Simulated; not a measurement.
# CsBr (Pm-3m): from the cell to its phonons, part 2 of 3

How does CsBr (Pm-3m) vibrate, and is this structure a minimum?

DFT PBE, scalar-relativistic, plane waves, PAW.

So far. Step 3 (Relaxing to small forces for the phonons): The forces vanish by symmetry and the pressure is 0.004 GPa, within the tolerances set. The cell now holds 42.28 Å³/atom. The relaxed cell has a = 4.389 Å (conventional setting).

The database entry behind the starting cell differs from later determinations by our own check (0.1 to 0.3 % short, probably kX units), so it need not match the best structure at ambient conditions.

**4. Modes at Γ**

The zone centre comes first: it holds the modes that light can see, as far as symmetry allows. The response to a homogeneous field gives the Born charges and the dielectric tensor.

File input.yaml:

```yaml
crystal:
  lattice:
    - [4.3893097455, 0.0, 0.0]
    - [0.0, 4.3893097455, 0.0]
    - [0.0, 0.0, 4.3893097455]
  atoms:
    - { symbol: Cs, position: [0.0, 0.0, 0.0] }
    - { symbol: Br, position: [0.5, 0.5, 0.5] }
kpoints:
  mp_grid: { grid: [6, 6, 6] }
hamiltonian:
  xc: pbe
scf:
  occupations: { method: fixed }
output:
  eigenvalues: true
phonons:
  method: dfpt
  dielectric: true
  rigid_motions: translations
```

Run with:

```
dft run input.yaml --threads 4 --pin off --max-ram 7168MiB --backend cpu --events-out ev --progress --plain --runs-dir out
```

Numbers of over 12 decimals in the logs are rounded to 6 here.

The program printed:

```text
[...]
Crystal: 2 atoms, lattice volume = 84.565 Å³
Basis set: ecut = 420 eV, 1647 PW (Γ), exchange–correlation on 60×60×60 points (8 copies of the dense FFT grid, shifted against one another)
Bands: 12, of which v1, the nominal top of the filled ones, is band 8 counted from 1 (7 counted from 0)
Symmetry: 48 space group operations
k-points: 40 of 216 (irreducible under 8 space group operations, time reversal used)
[...]
SCF iter   1: F=—  HF=-8457.482239 eV  |F-HF|=—  |Δ(HF+E_count)|=         —  Δρ=3.23e-4  dr2=9.75e-5  ethr=1.77e-3  ⟨swp⟩=6.4  Hψ=2768  notcnv=0  defer=73
[...]
SCF iter   8: F=-8457.482794 eV  HF=-8457.482794 eV  |F-HF|=5.46e-12  |Δ(HF+E_count)|=  1.15e-10  Δρ=7.04e-8  dr2=6.10e-12  ethr=1.00e-12  ⟨swp⟩=9.4  Hψ=3400  notcnv=0
SCF 1 converged in 8 iterations: F = -8457.482794 eV  dr2 = 6.10e-12
[...]
DFPT response loops at Γ: preconditioner auto → none (the input reference at scf.mixing.eps_inf says where Resta's filter doesn't serve); β = 0.50; Broyden in place of MSR1
── the response to a field inside a basis, on 6×6×6 k-points: an SCF that follows is theirs, and a resumed run solves both again ──
Bands: 9, of which v1, the nominal top of the filled ones, is band 8 counted from 1 (7 counted from 0)
k-points: 10 of 216
[...]
Eigensolver: Dense (10 Hₖ)
SCF iter   1: F=—  HF=-8457.481669 eV  |F-HF|=—  |Δ(HF+E_count)|=         —  Δρ=3.86e-5  dr2=1.96e-7  ethr=1.00e-1
[...]
SCF iter   2: F=-8457.481672 eV  HF=-8457.481672 eV  |F-HF|=8.97e-7  |Δ(HF+E_count)|=   2.42e-6  Δρ=2.03e-5  dr2=5.94e-8  ethr=1.23e-9
SCF 1 converged in 2 iterations: F = -8457.481672 eV  dr2 = 5.94e-8
[...]
SCF converged after 8 iterations
Free energy (F): -8457.482794 eV
[...]
Internal energy: -8457.482794 eV  (E = F + TS)
E sigma→0 (E₀):  -8457.482794 eV
Fermi energy:    2.533567 eV
[...]
--- Band table (eV; the first three rows and the last of 40) ---
  k-point 0: bands = [... 4 lower, -3.9678, 2.5130, 2.5130, 2.5130, 6.7884, 7.5105, 7.5105, 11.4336]
  k-point 1: bands = [... 4 lower, -3.9479, 2.1537, 2.4757, 2.4757, 7.3913, 7.6739, 8.0482, 11.2744]
  k-point 2: bands = [... 4 lower, -3.9075, 1.5853, 2.3986, 2.3986, 8.1048, 8.6602, 9.2555, 11.1310]
  k-point 39: bands = [... 4 lower, -4.3060, 1.5102, 1.5102, 1.5102, 10.5314, 10.5314, 10.5314, 11.3417]
--- Phonons (Γ-DFPT): 2 representative perturbations + reference, on 40 of 216 k-points (Σ response iterations 6) ---
  k mesh reduced under 8 symmetry operations, with k and −k counted as one. Each operation leaves every solved perturbation unchanged. A smaller set is not considered because the run solves the response to a homogeneous field
  ASR residual: 5.593e-4 → 0.000e0 eV/Å²; symmetrization residual: 1.016e-5 eV/Å²
  ASR residual per site (eV/Å²): 5.59e-4 1.40e-4
  Γ frequencies (cm⁻¹): 0.00 0.00 0.00 55.03 55.03 55.03
  ε∞ (high-frequency dielectric tensor):
        2.932467     0.000000     0.000000
        0.000000     2.932467     0.000000
        0.000000     0.000000     2.932467
  ε⁰ (static dielectric tensor: ions relaxed, cell fixed):
        9.621488    -0.000000     0.000000
       -0.000000     9.621488     0.000000
        0.000000     0.000000     9.621488
  ε⁰ − ε∞ (ionic part):
        6.689021    -0.000000    -0.000000
       -0.000000     6.689021     0.000000
       -0.000000     0.000000     6.689021
  softest optical mode at Γ: 55.03 cm⁻¹; the repairs (sum rule, projections) moved no ω² at Γ by more than (1.16 cm⁻¹)²
  Born effective charges Z* (e; rows j = field, columns β = displacement):
    site 0:
         1.31810    0.00000    0.00000
        -0.00000    1.31810    0.00000
         0.00000    0.00000    1.31810
    site 1:
        -1.31810   -0.00000    0.00000
         0.00000   -1.31810    0.00000
         0.00000    0.00000   -1.31810
  Z* charge neutrality: 1.119e-3 e pre-enforcement
  solved inside a basis spanned on kpoints, on 6×6×6 k-points, its susceptibility summed on 10×10×10: ε∞ is read to err by 6.4e-3, Z* by 1.0e-2 e (field_mesh: kpoints solves on kpoints); Z* is corrected for what the basis lacks
  optical modes at Γ without the LO–TO term, one row a degenerate level:
      ω (cm⁻¹)  modes    IR ((D/Å)²/amu)
         55.03      3             2.4097
  optical modes at Γ + LO–TO along q̂ = [1.0000, 0.0000, 0.0000]:
      ω (cm⁻¹)  modes    IR ((D/Å)²/amu)
         55.03      2             1.6065
         99.68      1             0.8032
  optical modes at Γ + LO–TO along q̂ = [0.0000, 1.0000, 0.0000]:
      ω (cm⁻¹)  modes    IR ((D/Å)²/amu)
         55.03      2             1.6065
         99.68      1             0.8032
  optical modes at Γ + LO–TO along q̂ = [0.0000, 0.0000, 1.0000]:
      ω (cm⁻¹)  modes    IR ((D/Å)²/amu)
         55.03      2             1.6065
         99.68      1             0.8032
```

Wall time 7.6 s (4 threads of Arm Neoverse V1, shared host); peak memory 0.5 GiB.

Reading the cycles: dr2 is the Hartree energy of the density residual (eV), the measure of convergence; HF is the Harris–Foulkes estimate of the energy, which meets the free energy F at convergence.

Numbers from this step:

* sum-rule residual before enforcement: 5.59e-4 eV/Å²
* miss of the charge sum rule: 0.001119 e
* estimated error of the dielectric tensor: 0.006441
* estimated error of the Born charges: 0.01023 e
* point group: m-3m
* highest optical mode at the zone centre (no LO-TO term): 55.03 cm⁻¹
* lowest optical zone-centre mode: 55.03 cm⁻¹
* mean high-frequency dielectric constant: 2.932
* largest Born charge (third of the trace): 1.318 e
* mean static dielectric constant: 9.621
* top of the zone-centre spectrum with the field: 99.68 cm⁻¹

Without the LO-TO term. Patterns of degenerate modes are one choice out of their space. The modes at Γ (shares of kinetic energy by element, %):

```
mode  frequency (cm⁻¹)  symmetry  Cs %  Br %
   1               0.0  acoustic    62    38
   2               0.0  acoustic    62    38
   3               0.0  acoustic    62    38
   4              55.0       T1u    38    62
   5              55.0       T1u    38    62
   6              55.0       T1u    38    62
```

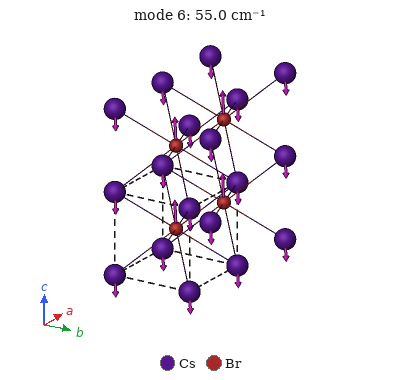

Displacement patterns of mode 6 at Γ; arrows are exaggerated. 2×1×2 cells are drawn. Some periodic images of atoms are drawn too.

Optical modes at the zone centre, without and with the macroscopic field of the longitudinal modes; each column is sorted by frequency, so a row need not hold one and the same mode. Modes with and without the field, by row:

```
rank among optical modes  no field (cm⁻¹)  q along (1, 0, 0) (cm⁻¹)
                       1               55                        55
                       2               55                        55
                       3               55                      99.7
```

Born charge (rows field, columns displacement) (e), principal values of the symmetric part by kind of site:

```
atom  atoms with these values    low  middle   high   mean
 Cs1                        1   1.32    1.32   1.32   1.32
 Br2                        1  -1.32   -1.32  -1.32  -1.32
```

In full for Cs1:

```
1.32 0.00 0.00
0.00 1.32 0.00
0.00 0.00 1.32
```

High-frequency dielectric tensor:

```
2.93 0.00 0.00
0.00 2.93 0.00
0.00 0.00 2.93
```

Static dielectric tensor (ions relaxed, fixed cell):

```
9.62 0.00 0.00
0.00 9.62 0.00
0.00 0.00 9.62
```

Transverse modes. Infrared lines, with heights relative to the strongest:

```
position (cm⁻¹)  label  relative intensity
             55    T1u                 100
```

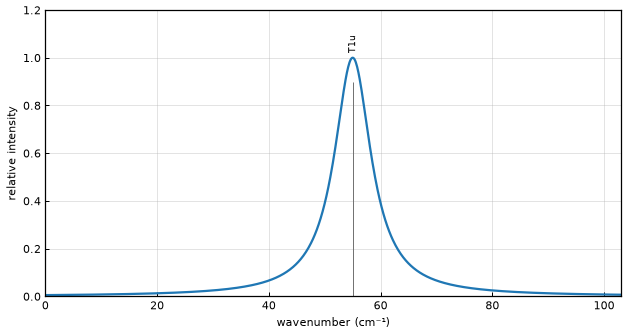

The infrared spectrum, broadened with Lorentzians of width 8 cm⁻¹; bars mark the lines.

Before it was imposed, the acoustic sum rule was missed by 5.6e-4 eV/Å² and the charge sum rule by 0.0011 e. Small misses are needed for a sound result but don't prove that mesh and cutoff are converged. The lowest optical mode is real, 55.0 cm⁻¹.

**5. The dispersion**

Stability and thermal properties need the whole zone. Linear response on a 2×2×2 q mesh gives force constants as far as a supercell of that size would, and the tensors from the zone-centre run are typed in so that the long-range dipole term is interpolated apart.

input.yaml, the sections that differ from step 4:

```yaml
phonons:
  method: dfpt
  qmesh: [2, 2, 2]
  temperatures: { t_max: 1000, t_step: 50 }
  qpath:
    path:
      - [[0.0, 0.0, 0.0], [0.0, 0.5, 0.0], [0.5, 0.5, 0.0], [0.0, 0.0, 0.0], [0.5, 0.5, 0.5], [0.0, 0.5, 0.0]]
      - [[0.5, 0.5, 0.5], [0.5, 0.5, 0.0]]
    npoints: 10
  non_analytic_term:
    high_frequency_dielectric_tensor: [[2.9325, 0.0, 0.0], [0.0, 2.9325, 0.0], [0.0, 0.0, 2.9325]]
    born_effective_charges:
      - { species: Cs, tensor: [[1.3181, 0.0, 0.0], [0.0, 1.3181, 0.0], [0.0, 0.0, 1.3181]] }
      - { species: Br, tensor: [[-1.3181, 0.0, 0.0], [0.0, -1.3181, 0.0], [0.0, 0.0, -1.3181]] }
    source: "zone-centre run at this cell"
# crystal, kpoints, hamiltonian, scf, output: as in step 4
```

The program printed:

```text
[...]
Crystal: 2 atoms, lattice volume = 84.565 Å³
Basis set: ecut = 420 eV, 1647 PW (Γ), exchange–correlation on 60×60×60 points (8 copies of the dense FFT grid, shifted against one another)
Bands: 12, of which v1, the nominal top of the filled ones, is band 8 counted from 1 (7 counted from 0)
Symmetry: 48 space group operations
k-points: 20 of 216
[...]
SCF iter   1: F=—  HF=-8457.482208 eV  |F-HF|=—  |Δ(HF+E_count)|=         —  Δρ=3.11e-4  dr2=8.30e-5  ethr=1.77e-3  ⟨swp⟩=6.3  Hψ=1387  notcnv=0  defer=35
[...]
SCF iter   8: F=-8457.482794 eV  HF=-8457.482794 eV  |F-HF|=7.28e-12  |Δ(HF+E_count)|=  4.73e-11  Δρ=6.70e-8  dr2=7.38e-12  ethr=1.00e-12  ⟨swp⟩=7.0  Hψ=1746  notcnv=0
SCF 1 converged in 8 iterations: F = -8457.482794 eV  dr2 = 7.38e-12
[...]
NSCF: frozen V_eff on 20 k-points
[...]
DFPT response loops at q = (0, 0, 0) (fractional): preconditioner auto → none (the input reference at scf.mixing.eps_inf says where Resta's filter doesn't serve); β = 0.50; Broyden in place of MSR1
[...]
SCF converged after 8 iterations
Free energy (F): -8457.482794 eV
[...]
Internal energy: -8457.482794 eV  (E = F + TS)
E sigma→0 (E₀):  -8457.482794 eV
Fermi energy:    2.533567 eV
[...]
--- Band table (eV; the first three rows and the last of 20) ---
  k-point 0: bands = [... 4 lower, -3.9678, 2.5130, 2.5130, 2.5130, 6.7884, 7.5105, 7.5105, 11.4336]
  k-point 1: bands = [... 4 lower, -3.9479, 2.1537, 2.4757, 2.4757, 7.3913, 7.6739, 8.0482, 11.2744]
  k-point 2: bands = [... 4 lower, -3.9075, 1.5853, 2.3986, 2.3986, 8.1048, 8.6602, 9.2555, 11.1310]
  k-point 19: bands = [... 4 lower, -4.3060, 1.5102, 1.5102, 1.5102, 10.5314, 10.5314, 10.5314, 11.3417]
--- Phonons (Γ-DFPT): 2 representative perturbations + reference (Σ response iterations 6) ---
  ASR residual: 5.412e-4 → 0.000e0 eV/Å²; symmetrization residual: 1.113e-5 eV/Å²
  ASR residual per site (eV/Å²): 5.41e-4 1.09e-4
  Γ frequencies (cm⁻¹): 0.00 0.00 0.00 55.03 55.03 55.03
--- Phonons (arbitrary-q DFPT): 4 irreducible q on the 2×2×2 mesh ---
  q = [0.0000, 0.0000, 0.0000] (star 1, of the zone-centre solve; hermiticity 4.00e-5, symmetrization 8.79e-14): -0.00 -0.00 0.00 55.03 55.03 55.03
  q = [0.0000, 0.0000, -0.5000] (star 3, 4 solved perturbations in 208 linear systems a pass and spin channel, the states on 64 of 216 k-point pairs; hermiticity 1.11e-13, symmetrization 2.91e-13): 30.16 30.16 45.52 45.52 70.87 84.88
[...]
q = [-0.5000, -0.5000, -0.5000] (star 1, 2 solved perturbations on 40 of 216 k-point pairs; hermiticity 1.43e-13, symmetrization 5.05e-13): 51.07 51.07 51.07 68.01 68.01 68.01
  sum rule: each row above includes the acoustic sum rule's correction from the zone centre's row sums; it moved no ω² by more than (1.05 cm⁻¹)²
  mesh force constants: q→R imaginary residual 9.32e-18; ASR residual 5.412e-4 → 0.000e0 eV/Å²; symmetrization residual 1.554e-15 eV/Å²
  interpolated dispersion: 63 rows × 6 modes
  density of states and harmonic sums: on the 14×14×14 q-mesh, interpolated from the force constants of a 2×2×2 supercell (with the dipole–dipole term of supplied tensors)
  largest difference from the sums on the solved wave vectors: F 9.21e-2 eV, S 1.24e-4 and C_V 3.22e-5 eV/K
  zero-point energy: 0.019307 eV/cell   skipped modes (ω ≤ 0): 3   left out of the sums: 1.82e-4 of the cell's modes: C_V's classical limit lies that fraction below 3 k_B per atom; for a crystal, a wire or a layer, F and S can be off by more, and a phonons.interpolated_qmesh denser along its periods is the remedy for the sampling
```

The job ended after 13 s (4 threads; peak memory 0.53 GiB).

This step gave:

- sum-rule residual before enforcement: 5.41e-4 eV/Å²
- lowest frequency on the path: 0 cm⁻¹
- highest frequency on the path or at a solved wavevector: 99.7 cm⁻¹
- mean frequency: 51.9 cm⁻¹
- Debye temperature (second moment): 101 K
- logarithmic mean frequency: 48.9 cm⁻¹
- lowest mode on the q mesh (acoustic modes at Γ apart): 26.13 cm⁻¹
- zero-point energy per atom: 9.65 meV
- heat capacity at 300 K: 24.80 J/(mol atoms K)
- vibrational entropy at 300 K: 61.18 J/(mol atoms K)

Frequencies (cm⁻¹) solved at each irreducible wavevector; negative means imaginary. Frequencies by wavevector, by row:

```
q in reciprocal lattice units  star  mode 1  mode 2  mode 3  mode 4  mode 5  mode 6
                        0 0 0     1       0       0       0      55      55      55
                     0 0 -0.5     3    30.2    30.2    45.5    45.5    70.9    84.9
                  0 -0.5 -0.5     3    26.1    39.6    49.9    49.9    69.3    69.3
               -0.5 -0.5 -0.5     1    51.1    51.1    51.1      68      68      68
```

Interpolated from a 2×2×2 q mesh, rough between the solved points, with the LO-TO term (at Γ the limit along the path; where Γ stands inside the path, tables give the limit on arrival). Phonon branches along the path, in cm⁻¹:

```
    point  branch 1  branch 2  branch 3  branch 4  branch 5  branch 6
        Γ         0         0         0        55        55       100
        X        30        30        46        46        71        85
        M        26        40        50        50        69        69
        Γ         0         0         0        55        55       100
        R        51        51        51        68        68        68
        X        30        30        46        46        71        85
jump to R        51        51        51        68        68        68
        M        26        40        50        50        69        69
```

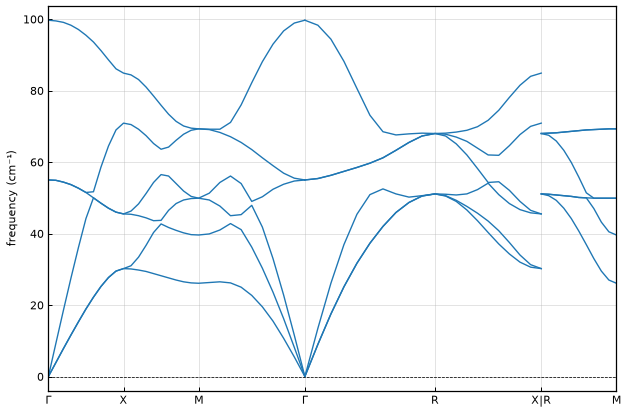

Phonon branches along the path.

[end of part 2 of 3]

[Logs are printed without paths, hosts, clocks, repeated set-up lines and the standing remarks that a program may print on its own settings, such as how far it seeks lower states.]

[Hosts, paths, dates, database ids (printed as entryN), source tags and the programs' standing remarks are cut or masked in the printed files.]
